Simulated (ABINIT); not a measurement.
**Positron calculation of MgAu (part 1 of 2)**

System: MgAu (Pm-3m, 2 atoms in the cell).
Method: Kohn-Sham DFT of a periodic cell, PBEsol, JTH PAW PBE v2.0, no spin polarisation (ABINIT 10.8.3).

The structure derives from an entry of the Crystallography Open Database.

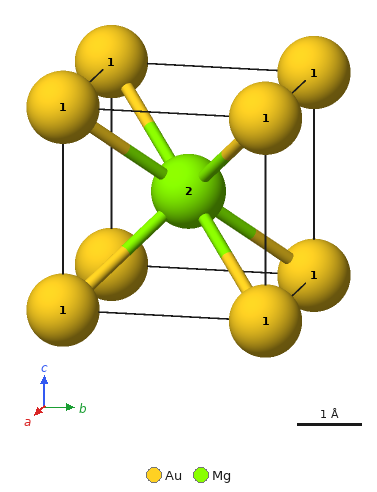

The input geometry (ball-and-stick view of the cell of the calculation, seen slightly off an axis; atoms are numbered from 1 in the order of the input). An atom can appear more than once, as a periodic image. Near neighbours in the periodic cell (some may lie outside the picture): Au has 8 Mg at 2.82 Å; Mg has 8 Au at 2.82 Å.

Input file:
```
ndtset 2

pp_dirpath "./"
pseudos "Au.GGA_PBE-JTH.xml, Mg.GGA_PBE-JTH.xml"

acell 3.259 3.259 3.259 Angstrom
rprim
     1.0000000000     0.0000000000     0.0000000000
     0.0000000000     1.0000000000     0.0000000000
     0.0000000000     0.0000000000     1.0000000000
ntypat 2
znucl 79 12
natom 2
typat 1 2
xred
            0.0            0.0            0.0
            1/2            1/2            1/2

ecut 15.0
pawecutdg 30.0

ixc -116133

nstep 80

iomode 3
prteig 0
prtebands 0
prtwf 0

kptopt1 1
ngkpt1 6 6 6
nshiftk1 1
shiftk1 0.0 0.0 0.0
nband1 15
occopt1 6
tsmear1 0.00499791
tolvrs1 1.0e-10
prtden1 1

positron2 1
ixcpositron2 1
getden2 1
kptopt2 0
nkpt2 1
kpt2 0.0 0.0 0.0
nband2 1
occopt2 2
occ2 1.0
posocc2 1.0
toldfe2 1.0e-7
nline2 10
nnsclo2 2
optforces2 0
optstress2 0
prtden2 0
```

Run on 1 thread of AMD EPYC (Zen 3), 32 GiB of memory available, shared host.

Command:
```bash
abinit run.abi > log 2>&1
```

The program's output:
```
.Version 10.8.3 of ABINIT
 DATASET    1 : space group Pm -3 m (#221); Bravais cP (primitive cubic)
================================================================================
 Values of the parameters that define the memory need for DATASET  1.
     intxc =       0    ionmov =       0      iscf =      17    lmnmax =      18
     lnmax =       6     mgfft =      24  mpssoang =       3    mqgrid =    3001
     natom =       2  nloc_mem =       2    nspden =       1   nspinor =       1
    nsppol =       1      nsym =      48    n1xccc =       1    ntypat =       2
    occopt =       6   xclevel =       2
       mpw =         669          nfft =       13824          nkpt =          20
 PAW method is used; the additional fine FFT grid is defined by:
   mgfftf=        32    nfftf =     32768
================================================================================
================================================================================

 DATASET    2 : space group Pm -3 m (#221); Bravais cP (primitive cubic)
================================================================================
 Values of the parameters that define the memory need for DATASET  2.
     intxc =       0    ionmov =       0      iscf =      17    lmnmax =      18
     lnmax =       6     mgfft =      24  mpssoang =       3    mqgrid =    3001
     natom =       2  nloc_mem =       2    nspden =       1   nspinor =       1
    nsppol =       1      nsym =      48    n1xccc =       1    ntypat =       2
    occopt =       2   xclevel =       2
       mpw =         310          nfft =       13824          nkpt =           1
 PAW method is used; the additional fine FFT grid is defined by:
   mgfftf=        32    nfftf =     32768
================================================================================
================================================================================

--------------------------------------------------------------------------------
------------- Echo of variables that govern the present computation ------------
--------------------------------------------------------------------------------
 -outvars: echo values of preprocessed input variables --------
            acell      6.1586174443E+00  6.1586174443E+00  6.1586174443E+00 Bohr
              amu      1.96966540E+02  2.43050000E+01
             ecut      1.50000000E+01 Hartree
           getden1          0
           getden2          1
              ixc     -116133
           jdtset        1    2
           kptopt1          1
           kptopt2          0
         kptrlatt        6    0    0      0    6    0      0    0    6
          kptrlen1     3.69517047E+01
          kptrlen2     3.00000000E+01
            natom           2
            nband1         15
            nband2          1
           ndtset           2
            ngfft          24      24      24
          ngfftdg          32      32      32
             nkpt1         20
             nkpt2          1
            nline1          4
            nline2         10
           nnsclo1          0
           nnsclo2          2
            nstep          80
             nsym          48
           ntypat           2
           occopt1          6
           occopt2          2
        optforces1          2
        optforces2          0
        optstress1          1
        optstress2          0
        pawecutdg      3.00000000E+01 Hartree
         positron1          0
         positron2          1
           prtden1          1
           prtden2          0
        prtebands           0
           prteig           0
            prtwf           0
           shiftk1     0.00000000E+00  0.00000000E+00  0.00000000E+00
           shiftk2     5.00000000E-01  5.00000000E-01  5.00000000E-01
          spgroup         221
           toldfe1     0.00000000E+00 Hartree
           toldfe2     1.00000000E-07 Hartree
           tolvrs1     1.00000000E-10
           tolvrs2     0.00000000E+00
           tsmear1     4.99791000E-03 Hartree
           tsmear2     1.00000000E-02 Hartree
            typat      1  2
           useylm           1
           xangst      0.0000000000E+00  0.0000000000E+00  0.0000000000E+00
                       1.6295000000E+00  1.6295000000E+00  1.6295000000E+00
            xcart      0.0000000000E+00  0.0000000000E+00  0.0000000000E+00
                       3.0793087222E+00  3.0793087222E+00  3.0793087222E+00
             xred      0.0000000000E+00  0.0000000000E+00  0.0000000000E+00
                       5.0000000000E-01  5.0000000000E-01  5.0000000000E-01
            znucl       79.00000   12.00000

================================================================================

 chkinp: Checking input parameters for consistency, jdtset=   1.

 chkinp: Checking input parameters for consistency, jdtset=   2.

================================================================================
== DATASET  1 ==================================================================

--- !DatasetInfo
iteration_state: {dtset: 1, }
dimensions: {natom: 2, nkpt: 20, mband: 15, nsppol: 1, nspinor: 1, nspden: 1, mpw: 669, }
cutoff_energies: {ecut:  15.0, pawecutdg:  30.0, }
electrons: {nelect:   2.10000000E+01, charge:   0.00000000E+00, occopt:   6.00000000E+00, tsmear:   4.99791000E-03, }
meta: {optdriver: 0, ionmov: 0, optcell: 0, iscf: 17, paral_kgb: 0, }
...

 Real(R)+Recip(G) space primitive vectors, cartesian coordinates (Bohr,Bohr^-1):
 R(1)=  6.1586174  0.0000000  0.0000000  G(1)=  0.1623741  0.0000000  0.0000000
 R(2)=  0.0000000  6.1586174  0.0000000  G(2)=  0.0000000  0.1623741  0.0000000
 R(3)=  0.0000000  0.0000000  6.1586174  G(3)=  0.0000000  0.0000000  0.1623741
 Unit cell volume ucvol=  2.3358755E+02 bohr^3
 Angles (23,13,12)=  9.00000000E+01  9.00000000E+01  9.00000000E+01 degrees

 Coarse grid specifications (used for wave-functions):

 getcut: wavevector=  0.0000  0.0000  0.0000  ngfft=  24  24  24
         ecut(hartree)=     15.000   => boxcut(ratio)=   2.23520

 getcut : COMMENT -
  Note that boxcut > 2.2 ; recall that boxcut=Gcut(box)/Gcut(sphere) = 2
  is sufficient for exact treatment of convolution.
  Such a large boxcut is a waste : you could raise ecut
  e.g. ecut=   18.735522 Hartrees makes boxcut=2

 Fine grid specifications (used for densities):

 getcut: wavevector=  0.0000  0.0000  0.0000  ngfft=  32  32  32
         ecut(hartree)=     30.000   => boxcut(ratio)=   2.10737

--- Pseudopotential description ------------------------------------------------
- pspini: atom type   1  psp file is ./Au.GGA_PBE-JTH.xml
 Pseudopotential format is: paw10
 basis_size (lnmax)=  6 (lmn_size= 18), orbitals=   0   0   1   1   2   2
 Spheres core radius: rc_sph= 2.50869560
 Shapefunction is SIN type: shapef(r)=[sin(pi*r/rshp)/(pi*r/rshp)]**2
 Radius for shape functions =  2.26305713
 Compensation charge density is not taken into account in XC energy/potential

- pspini: atom type   2  psp file is ./Mg.GGA_PBE-JTH.xml
 Pseudopotential format is: paw10
 basis_size (lnmax)=  4 (lmn_size=  8), orbitals=   0   0   1   1
 Spheres core radius: rc_sph= 1.90157919
 Shapefunction is SIN type: shapef(r)=[sin(pi*r/rshp)/(pi*r/rshp)]**2
 Radius for shape functions =  1.70710089
 Compensation charge density is not taken into account in XC energy/potential

   9.82822545E+02                                ecore*ucvol(ha*bohr**3)
--------------------------------------------------------------------------------

================================================================================

--- !BeginCycle
iteration_state: {dtset: 1, }
solver: {iscf: 17, nstep: 80, nline: 4, wfoptalg: 10, }
tolerances: {tolvrs: 1.00E-10, }
...

     iter   Etot(hartree)      deltaE(h)  residm     nres2
 ETOT  1  -97.100713448305    -9.710E+01 8.103E+00 8.684E+00
 ETOT  2  -97.774276501833    -6.736E-01 1.488E-02 9.511E+00
 ETOT  3  -97.679554804381     9.472E-02 5.086E-03 1.467E+00
 ETOT  4  -97.677993362969     1.561E-03 3.001E-03 2.500E-01
 ETOT  5  -97.680426366717    -2.433E-03 1.307E-03 3.284E-01
 ETOT  6  -97.679900626872     5.257E-04 4.983E-04 1.382E-01
 ETOT  7  -97.679742903494     1.577E-04 2.299E-04 1.008E-02
 ETOT  8  -97.679824897430    -8.199E-05 2.337E-04 3.882E-03
 ETOT  9  -97.679823587906     1.310E-06 1.068E-04 9.338E-05
 ETOT 10  -97.679824740420    -1.153E-06 1.670E-04 1.314E-04
 ETOT 11  -97.679825741775    -1.001E-06 7.934E-05 1.011E-04
 ETOT 12  -97.679825341492     4.003E-07 1.872E-04 1.535E-05
 ETOT 13  -97.679825302460     3.903E-08 7.746E-05 2.250E-06
 ETOT 14  -97.679825318640    -1.618E-08 2.047E-04 3.324E-07
 ETOT 15  -97.679825320311    -1.671E-09 7.652E-05 2.602E-08
 ETOT 16  -97.679825320728    -4.164E-10 1.958E-04 3.039E-08
 ETOT 17  -97.679825320589     1.389E-10 6.569E-05 5.575E-09
 ETOT 18  -97.679825320606    -1.722E-11 1.652E-04 1.316E-09
 ETOT 19  -97.679825320610    -4.334E-12 5.034E-05 1.128E-10
 ETOT 20  -97.679825320614    -3.453E-12 1.258E-04 2.223E-11

 At SCF step   20       nres2   =  2.22E-11 < tolvrs=  1.00E-10 =>converged.

 Cartesian components of stress tensor (hartree/bohr^3)
  sigma(1 1)=  7.39261125E-06  sigma(3 2)=  0.00000000E+00
  sigma(2 2)=  7.39261125E-06  sigma(3 1)=  0.00000000E+00
  sigma(3 3)=  7.39261125E-06  sigma(2 1)=  0.00000000E+00

--- !ResultsGS
iteration_state: {dtset: 1, }
comment   : Summary of ground state results
lattice_vectors:
- [  6.1586174,   0.0000000,   0.0000000, ]
- [  0.0000000,   6.1586174,   0.0000000, ]
- [  0.0000000,   0.0000000,   6.1586174, ]
lattice_lengths: [   6.15862,    6.15862,    6.15862, ]
lattice_angles: [ 90.000,  90.000,  90.000, ] # degrees, (23, 13, 12)
lattice_volume:   2.3358755E+02
convergence: {deltae: -3.453E-12, res2:  2.223E-11, residm:  1.258E-04, diffor: null, }
etotal    :  -9.76798253E+01
entropy   :   0.00000000E+00
fermie    :   2.58411812E-01
cartesian_stress_tensor: # hartree/bohr^3
- [  7.39261125E-06,   0.00000000E+00,   0.00000000E+00, ]
- [  0.00000000E+00,   7.39261125E-06,   0.00000000E+00, ]
- [  0.00000000E+00,   0.00000000E+00,   7.39261125E-06, ]
pressure_GPa:  -2.1750E-01
xred      :
- [  0.0000E+00,   0.0000E+00,   0.0000E+00, Au]
- [  5.0000E-01,   5.0000E-01,   5.0000E-01, Mg]
cartesian_forces: # hartree/bohr
- [ -0.00000000E+00,  -0.00000000E+00,  -0.00000000E+00, ]
- [ -0.00000000E+00,  -0.00000000E+00,  -0.00000000E+00, ]
force_length_stats: {min:   0.00000000E+00, max:   0.00000000E+00, mean:   0.00000000E+00, }
...

 Integrated electronic density in atomic spheres:
 ------------------------------------------------
 Atom  Sphere_radius  Integrated_density
    1        2.50870          9.50646440
    2        1.90158          8.22476686

================================================================================

 ----iterations are completed or convergence reached----

 Mean square residual over all n,k,spin=   44.374E-08; max=  12.584E-05
 reduced coordinates (array xred) for    2 atoms
       0.000000000000      0.000000000000      0.000000000000
       0.500000000000      0.500000000000      0.500000000000
 rms dE/dt=  0.0000E+00; max dE/dt=  0.0000E+00; dE/dt below (all hartree)
    1       0.000000000000      0.000000000000      0.000000000000
    2       0.000000000000      0.000000000000      0.000000000000

 cartesian coordinates (angstrom) at end:
    1      0.00000000000000     0.00000000000000     0.00000000000000
    2      1.62950000000000     1.62950000000000     1.62950000000000

 cartesian forces (hartree/bohr) at end:
    1     -0.00000000000000    -0.00000000000000    -0.00000000000000
    2     -0.00000000000000    -0.00000000000000    -0.00000000000000
 frms,max,avg= 0.0000000E+00 0.0000000E+00   0.000E+00  0.000E+00  0.000E+00 h/b
```

Run time: the ABINIT run behind this (2 atoms in its input) took 10 s of wall time on one thread of AMD EPYC 7R43 (Zen 3). The machine was shared, so the time is rough.
